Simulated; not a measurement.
## Electronic structure of BN in real space

```cif
data_structure
_symmetry_space_group_name_H-M 'P 1'
_symmetry_Int_Tables_number 1
_cell_length_a 2.5038
_cell_length_b 2.5038
_cell_length_c 7.0341
_cell_angle_alpha 90.000
_cell_angle_beta 90.000
_cell_angle_gamma 120.000
_cell_volume 38.19
loop_
_atom_site_label
_atom_site_type_symbol
_atom_site_fract_x
_atom_site_fract_y
_atom_site_fract_z
_atom_site_occupancy
B1 B 0.32790 0.66123 0.78463 1
B2 B 0.66668 0.33334 0.21537 1
N1 N 0.33332 0.66666 0.21578 1
N2 N 0.67086 0.33753 0.78422 1
```

Space group P1; not relaxed (largest force 1.0 eV/Å); PAW files of the earlier set (soft_1).

Level of theory: DFT PBEsol, scalar-relativistic, plane waves, PAW.

Core electrons are frozen (PAW), and the valence fields are smoothed inside the atomic spheres.

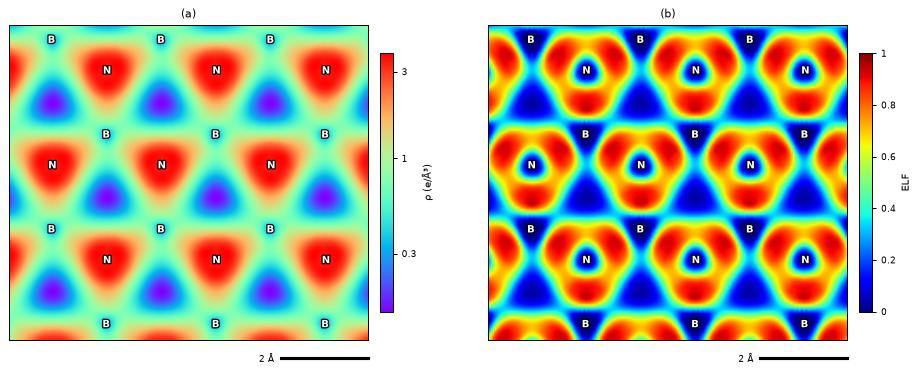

Figure 1. (a) valence electron density; (b) electron localisation function on the (001) plane of the conventional cell.

Q: What does the map show?

A:
- The plane passes through B and N nuclei.
- B–N (1.45 Å): ρ is about 1.8 e/Å³ halfway; the ELF peaks at about 0.95 between the atoms: a shared but strongly polarised pair.
- Between the atoms the lowest density in this plane is 0.14 e/Å³.

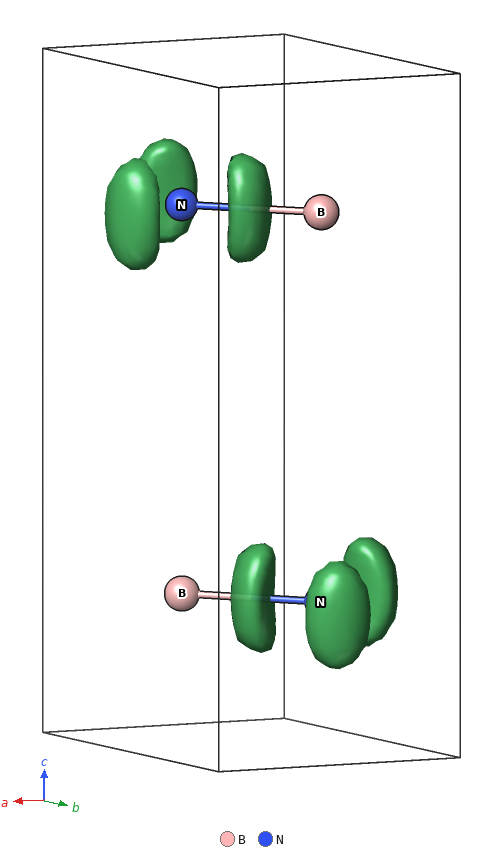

Figure 2. Isosurface of the ELF at 0.85 (green), seen at an oblique angle. Only the valence region is drawn (cores and ρ < 0.01 e/Å³ removed). Sticks mark near contacts.

Q: What do the ELF domains correspond to?

A: At this value the surface marks out six regions between bonded B–N atoms (shared pairs), counted in one cell of 4 atoms. Any copies at cell faces, edges or corners count once. Along the contacts the grid gives the following. B–N (1.42 Å): the ELF peaks at about 0.95 between the atoms: a polar covalent bond. B–N (1.47 Å): the ELF peaks at about 0.95 between the atoms (a polar covalent bond).

Q: Does the calculation give a band gap?

A: It is gapped, with a Kohn–Sham gap of 4.2 eV on the k-point mesh (the band edges may lie off the mesh, which would make the gap smaller).

Run time: the PBEsol single point behind this (4 atoms in its input) took 8.9 s on one thread of AMD EPYC 9R45 (Zen 5), with a peak memory of 0.53 GiB. Launch command: `dft run input.yaml --threads 1 --pin off --max-ram 2048MiB --backend cpu --events-out ev --progress --plain --runs-dir out`. The host was shared with other jobs. The program was a development build.
